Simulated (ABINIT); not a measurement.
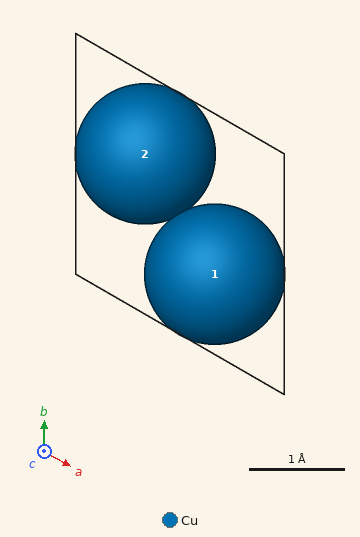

The input geometry (spheres-only view of the cell of the calculation, along the c axis; atoms are numbered from 1 in the order of the input).

## Run report: Cu, geometry relaxation (part 1 of 2)

The run: geometry relaxation of Cu (P6₃/mmc, 2 atoms in the cell). Method and program: Kohn-Sham DFT of a periodic cell, PBEsol, JTH PAW PBE v2.0, no spin polarisation (ABINIT 10.8.3).

The structure derives from a Materials Project entry.

### Input
```
# Pseudopotentials
pp_dirpath "./"
pseudos "Cu.GGA_PBE-JTH.xml"

# Structure
acell 4.7887486792 4.7887486793 7.7716328581
rprim
     1.0000000000     0.0000000000     0.0000000000
    -0.5000000000     0.8660254038     0.0000000000
     0.0000000000     0.0000000000     1.0000000000
ntypat 1
znucl 29
natom 2
typat 1 1
xred
     0.6666666667     0.3333333333     0.7500000000
     0.3333333333     0.6666666667     0.2500000000
chkprim 0
chksymtnons 0
tolsym 1.0e-6

# Plane-wave basis
ecut 26.0
pawecutdg 48.0
pawxcdev 0

# k points
kptopt 1
ngkpt 12 12 7
nshiftk 1
shiftk 0.0 0.0 0.0

# Exchange and correlation
ixc -116133

# Bands and occupations
nband 23
occopt 3
tsmear 0.05 eV

# SCF cycle
nstep 100
tolvrs 1.0e-9

# Output
iomode 3
prtwf 0
prtden 0
prteig 0
prtebands 0
enunit 2

# Relaxation
ionmov 22
ntime 60
tolmxf 0.0005
optcell 2
dilatmx 1.08
ecutsm 0.5
```

Machine: 1 thread of Arm Neoverse V1, 24 GiB of memory available, shared host.

Launch command:
```bash
abinit run.abi > log 2>&1
```

### The program's output
```
.Version 10.8.3 of ABINIT
 Symmetries : space group P6_3/m m c (#194); Bravais hP (primitive hexag.)
================================================================================
 Values of the parameters that define the memory need of the present run
     intxc =       0    ionmov =      22      iscf =      17    lmnmax =      18
     lnmax =       6     mgfft =      40  mpssoang =       3    mqgrid =    3001
     natom =       2  nloc_mem =       2    nspden =       1   nspinor =       1
    nsppol =       1      nsym =      24    n1xccc =       1    ntypat =       1
    occopt =       3   xclevel =       2
       mpw =        1254          nfft =       23040          nkpt =          76
 PAW method is used; the additional fine FFT grid is defined by:
   mgfftf=        54    nfftf =     69984
================================================================================
================================================================================

--------------------------------------------------------------------------------
------------- Echo of variables that govern the present computation ------------
--------------------------------------------------------------------------------
 -outvars: echo values of preprocessed input variables --------
            acell      4.7887486792E+00  4.7887486793E+00  7.7716328581E+00 Bohr
              amu      6.35460000E+01
          chkprim           0
      chksymtnons           0
          dilatmx      1.08000000E+00
             ecut      2.60000000E+01 Hartree
           ecutsm      5.00000000E-01 Hartree
           enunit           2
           ionmov          22
                       outvar_i_n : Printing only first  50 k-points.
              ixc     -116133
                       outvar_i_n : Printing only first  50 k-points.
         kptrlatt       12    0    0      0   12    0      0    0    7
          kptrlen      5.44014300E+01
            natom           2
            nband          23
            ngfft          24      24      40
          ngfftdg          36      36      54
             nkpt          76
            nstep         100
             nsym          24
            ntime          60
           ntypat           1
                       prtocc : prtvol=0, do not print more k-points.
           occopt           3
          optcell           2
        pawecutdg      4.80000000E+01 Hartree
         pawxcdev           0
           prtden           0
        prtebands           0
           prteig           0
            prtwf           0
            rprim      1.0000000000E+00  0.0000000000E+00  0.0000000000E+00
                      -5.0000000000E-01  8.6602540380E-01  0.0000000000E+00
                       0.0000000000E+00  0.0000000000E+00  1.0000000000E+00
          spgroup         194
           tolmxf      5.00000000E-04
           tolsym      1.00000000E-06
           tolvrs      1.00000000E-09
           tsmear      1.83746611E-03 Hartree
            typat      1  1
           useylm           1
                       outvars : Printing only first  50 k-points.
           xangst      1.2670483340E+00  7.3153069676E-01  3.0844282479E+00
                      -1.7639256707E-11  1.4630613935E+00  1.0281427493E+00
            xcart      2.3943743396E+00  1.3823926696E+00  5.8287246436E+00
                      -3.3333364240E-11  2.7647853391E+00  1.9429082145E+00
             xred      6.6666666667E-01  3.3333333333E-01  7.5000000000E-01
                       3.3333333333E-01  6.6666666667E-01  2.5000000000E-01
            znucl       29.00000

================================================================================

 chkinp: Checking input parameters for consistency.

================================================================================
== DATASET  1 ==================================================================

--- !DatasetInfo
iteration_state: {dtset: 1, }
dimensions: {natom: 2, nkpt: 76, mband: 23, nsppol: 1, nspinor: 1, nspden: 1, mpw: 1254, }
cutoff_energies: {ecut:  26.0, pawecutdg:  48.0, }
electrons: {nelect:   3.80000000E+01, charge:   0.00000000E+00, occopt:   3.00000000E+00, tsmear:   1.83746611E-03, }
meta: {optdriver: 0, ionmov: 22, optcell: 2, iscf: 17, paral_kgb: 0, }
...

 Real(R)+Recip(G) space primitive vectors, cartesian coordinates (Bohr,Bohr^-1):
 R(1)=  4.7887487  0.0000000  0.0000000  G(1)=  0.2088228  0.1205639  0.0000000
 R(2)= -2.3943743  4.1471780  0.0000000  G(2)=  0.0000000  0.2411278  0.0000000
 R(3)=  0.0000000  0.0000000  7.7716329  G(3)=  0.0000000  0.0000000  0.1286731
 Unit cell volume ucvol=  1.5434302E+02 bohr^3
 Angles (23,13,12)=  9.00000000E+01  9.00000000E+01  1.20000000E+02 degrees

 Coarse grid specifications (used for wave-functions):

 getcut: wavevector=  0.0000  0.0000  0.0000  ngfft=  24  24  40
         ecut(hartree)=     30.326   => boxcut(ratio)=   2.02169

 Fine grid specifications (used for densities):

 getcut: wavevector=  0.0000  0.0000  0.0000  ngfft=  36  36  54
         ecut(hartree)=     55.987   => boxcut(ratio)=   2.06287

--- Pseudopotential description ------------------------------------------------
- pspini: atom type   1  psp file is ./Cu.GGA_PBE-JTH.xml
 Pseudopotential format is: paw10
 basis_size (lnmax)=  6 (lmn_size= 18), orbitals=   0   0   1   1   2   2
 Spheres core radius: rc_sph= 2.00090475
 Shapefunction is SIN type: shapef(r)=[sin(pi*r/rshp)/(pi*r/rshp)]**2
 Radius for shape functions =  1.80603571
 Compensation charge density is not taken into account in XC energy/potential

   2.82807967E+03                                ecore*ucvol(ha*bohr**3)
--------------------------------------------------------------------------------

================================================================================

=== [ionmov=22] Limited-memory Broyden-Fletcher-Goldfarb-Shanno method
================================================================================

--- Iteration: ( 1/60) Internal Cycle: (1/1)
--------------------------------------------------------------------------------

---SELF-CONSISTENT-FIELD CONVERGENCE--------------------------------------------

--- !BeginCycle
iteration_state: {dtset: 1, itime: 1, icycle: 1, }
solver: {iscf: 17, nstep: 100, nline: 4, wfoptalg: 10, }
tolerances: {tolvrs: 1.00E-09, }
...

     iter   Etot(hartree)      deltaE(h)  residm     nres2
 ETOT  1  -390.78064308257    -3.908E+02 5.666E+01 2.117E+01
 ETOT  2  -395.80747518353    -5.027E+00 1.802E-01 5.712E+01
 ETOT  3  -395.73221964872     7.526E-02 7.504E-02 1.258E+01
 ETOT  4  -395.70506275666     2.716E-02 4.554E-02 7.424E-01
 ETOT  5  -395.70305989608     2.003E-03 1.176E-02 1.482E-01
 ETOT  6  -395.70272288573     3.370E-04 6.577E-03 2.782E-02
 ETOT  7  -395.70264944375     7.344E-05 2.448E-03 4.570E-04
 ETOT  8  -395.70265205976    -2.616E-06 2.040E-03 9.311E-04
 ETOT  9  -395.70264989035     2.169E-06 2.767E-03 1.308E-05
 ETOT 10  -395.70264988928     1.069E-09 7.164E-04 6.569E-07
 ETOT 11  -395.70264988823     1.051E-09 1.324E-03 1.617E-07
 ETOT 12  -395.70264988801     2.212E-10 2.237E-04 1.621E-09
 ETOT 13  -395.70264988801    -5.912E-12 3.805E-04 1.736E-09
 ETOT 14  -395.70264988801     2.842E-12 2.767E-04 6.938E-11

 At SCF step   14       nres2   =  6.94E-11 < tolvrs=  1.00E-09 =>converged.

 Cartesian components of stress tensor (hartree/bohr^3)
  sigma(1 1)=  3.49810211E-05  sigma(3 2)=  0.00000000E+00
  sigma(2 2)=  3.49810119E-05  sigma(3 1)=  0.00000000E+00
  sigma(3 3)=  2.28636189E-05  sigma(2 1)=  1.43175657E-12

--- !ResultsGS
iteration_state: {dtset: 1, itime: 1, icycle: 1, }
comment   : Summary of ground state results
lattice_vectors:
- [  4.7887487,   0.0000000,   0.0000000, ]
- [ -2.3943743,   4.1471780,   0.0000000, ]
- [  0.0000000,   0.0000000,   7.7716329, ]
lattice_lengths: [   4.78875,    4.78875,    7.77163, ]
lattice_angles: [ 90.000,  90.000, 120.000, ] # degrees, (23, 13, 12)
lattice_volume:   1.5434302E+02
convergence: {deltae:  2.842E-12, res2:  6.938E-11, residm:  2.767E-04, diffor: null, }
etotal    :  -3.95702650E+02
entropy   :   0.00000000E+00
fermie    :   2.66476357E-01
cartesian_stress_tensor: # hartree/bohr^3
- [  3.49810211E-05,   1.43175657E-12,   0.00000000E+00, ]
- [  1.43175657E-12,   3.49810119E-05,   0.00000000E+00, ]
- [  0.00000000E+00,   0.00000000E+00,   2.28636189E-05, ]
pressure_GPa:  -9.1034E-01
xred      :
- [  6.6667E-01,   3.3333E-01,   7.5000E-01, Cu]
- [  3.3333E-01,   6.6667E-01,   2.5000E-01, Cu]
cartesian_forces: # hartree/bohr
- [ -5.62285767E-29,  -3.24635839E-29,  -0.00000000E+00, ]
- [  5.62285767E-29,   3.24635839E-29,  -0.00000000E+00, ]
force_length_stats: {min:   6.49271678E-29, max:   6.49271678E-29, mean:   6.49271678E-29, }
...

 Integrated electronic density in atomic spheres:
 ------------------------------------------------
 Atom  Sphere_radius  Integrated_density
    1        2.00090         17.38419885
    2        2.00090         17.38419885

---OUTPUT-----------------------------------------------------------------------

 Cartesian coordinates (xcart) [bohr]
  2.39437433958333E+00  1.38239266956250E+00  5.82872464357500E+00
 -3.33333642399542E-11  2.76478533912500E+00  1.94290821452500E+00
 Reduced coordinates (xred)
  6.66666666666666E-01  3.33333333333333E-01  7.50000000000000E-01
  3.33333333333333E-01  6.66666666666666E-01  2.50000000000000E-01
 Cartesian forces (fcart) [Ha/bohr]; max,rms= 5.62286E-29 3.74857E-29 (free atoms)
 -5.62285766812097E-29 -3.24635838824626E-29 -0.00000000000000E+00
  5.62285766812097E-29  3.24635838824626E-29 -0.00000000000000E+00
 Gradient of E wrt nuclear positions in reduced coordinates (gred)
  2.69264522315439E-28 -1.55695995618263E-46  0.00000000000000E+00
 -2.69264522315439E-28  1.55695995618263E-46 -0.00000000000000E+00
 Scale of Primitive Cell (acell) [bohr]
  4.78874867920000E+00  4.78874867930000E+00  7.77163285810000E+00
 Real space primitive translations (rprimd) [bohr]
  4.78874867920000E+00  0.00000000000000E+00  0.00000000000000E+00
 -2.39437433965000E+00  4.14717800868750E+00  0.00000000000000E+00
  0.00000000000000E+00  0.00000000000000E+00  7.77163285810000E+00
 Unitary Cell Volume (ucvol) [Bohr^3]=  1.54343021477639E+02
 Angles (23,13,12)= [degrees]
  9.00000000000000E+01  9.00000000000000E+01  1.19999999999554E+02
 Lengths [Bohr]
  4.78874867920000E+00  4.78874867936454E+00  7.77163285810000E+00
 Stress tensor in cartesian coordinates (strten) [Ha/bohr^3]
  3.49810211247858E-05  1.43175656580077E-12  0.00000000000000E+00
  1.43175656580077E-12  3.49810118974309E-05  0.00000000000000E+00
  0.00000000000000E+00  0.00000000000000E+00  2.28636189481268E-05
 Total energy (etotal) [Ha]= -3.95702649888010E+02

--- Iteration: ( 2/60) Internal Cycle: (1/1)
--------------------------------------------------------------------------------

---SELF-CONSISTENT-FIELD CONVERGENCE--------------------------------------------

--- !BeginCycle
iteration_state: {dtset: 1, itime: 2, icycle: 1, }
solver: {iscf: 17, nstep: 100, nline: 4, wfoptalg: 10, }
tolerances: {tolvrs: 1.00E-09, }
...

     iter   Etot(hartree)      deltaE(h)  residm     nres2
 ETOT  1  -395.70318390373    -3.957E+02 7.692E+01 4.539E-01
 ETOT  2  -395.70443896604    -1.255E-03 3.121E-01 1.138E+00
 ETOT  3  -395.70265145351     1.788E-03 3.700E-02 1.953E-02
 ETOT  4  -395.70266066838    -9.215E-06 7.014E-03 1.048E-03
 ETOT  5  -395.70266039018     2.782E-07 1.688E-04 1.751E-05
 ETOT  6  -395.70266038088     9.291E-09 5.337E-05 3.286E-06
 ETOT  7  -395.70266038061     2.719E-10 1.960E-04 1.598E-07
 ETOT  8  -395.70266038059     1.944E-11 4.545E-05 2.287E-09
 ETOT  9  -395.70266038060    -7.446E-12 1.470E-04 2.575E-10

 At SCF step    9       nres2   =  2.57E-10 < tolvrs=  1.00E-09 =>converged.

 Cartesian components of stress tensor (hartree/bohr^3)
  sigma(1 1)=  1.89383304E-05  sigma(3 2)=  0.00000000E+00
  sigma(2 2)=  1.89383211E-05  sigma(3 1)=  0.00000000E+00
  sigma(3 3)=  8.59289732E-06  sigma(2 1)=  1.43955384E-12
```
